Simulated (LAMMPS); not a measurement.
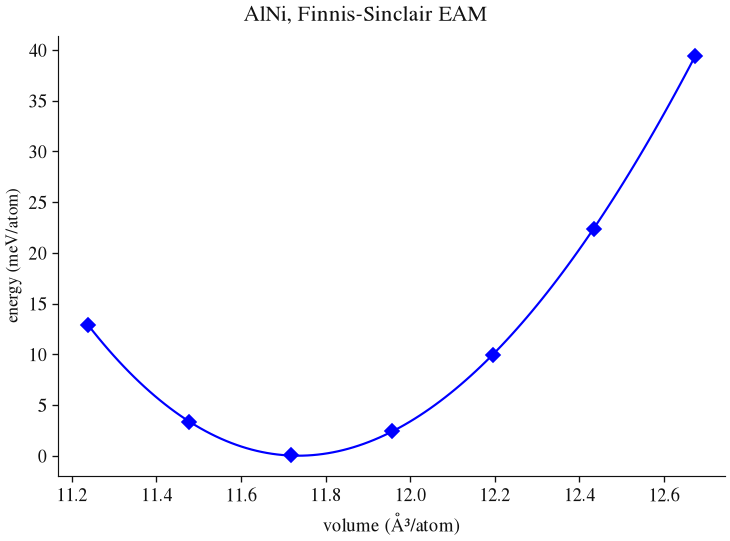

Plotted: energy against volume for AlNi, space group Pm-3m (No. 221).

The given structure:
```xyz
2
Lattice="2.8810 0.0000 0.0000 0.0000 2.8810 0.0000 0.0000 0.0000 2.8810" Properties=species:S:1:pos:R:3 pbc="T T T"
Ni    1.4405    1.4405    1.4405
Al    0.0000    0.0000    0.0000
```

Computed with LAMMPS 22 Jul 2025 update 4: interatomic potential or force field; energies at scaled volumes of the given cell, shape and fractions fixed unless a setting frees them, counted from the fit's minimum, third-order Birch-Murnaghan fit.

| setting | value |
| --- | --- |
| method | Finnis-Sinclair EAM |
| potentials | NiAlH_jea.eam.fs |

From this curve and the settings, what does the calculation give for the pressure at the same points?

The pressure falls from 8.63 GPa at volume 11.24 Å³/atom to −12.86 GPa at 12.67 Å³/atom, and changes sign near 11.73 Å³/atom.

```tsv
volume (Å³/atom)	pressure (GPa)
11.24	8.63
11.48	4.23
11.72	0.26
11.96	-3.37
12.20	-6.73
12.43	-9.88
12.67	-12.86
```

Timing: the LAMMPS run behind this took 0.09 s of wall time on one thread of Arm Neoverse V2. Command: `lmp -in in.lammps -log none -nocite`. The host was shared with other jobs.
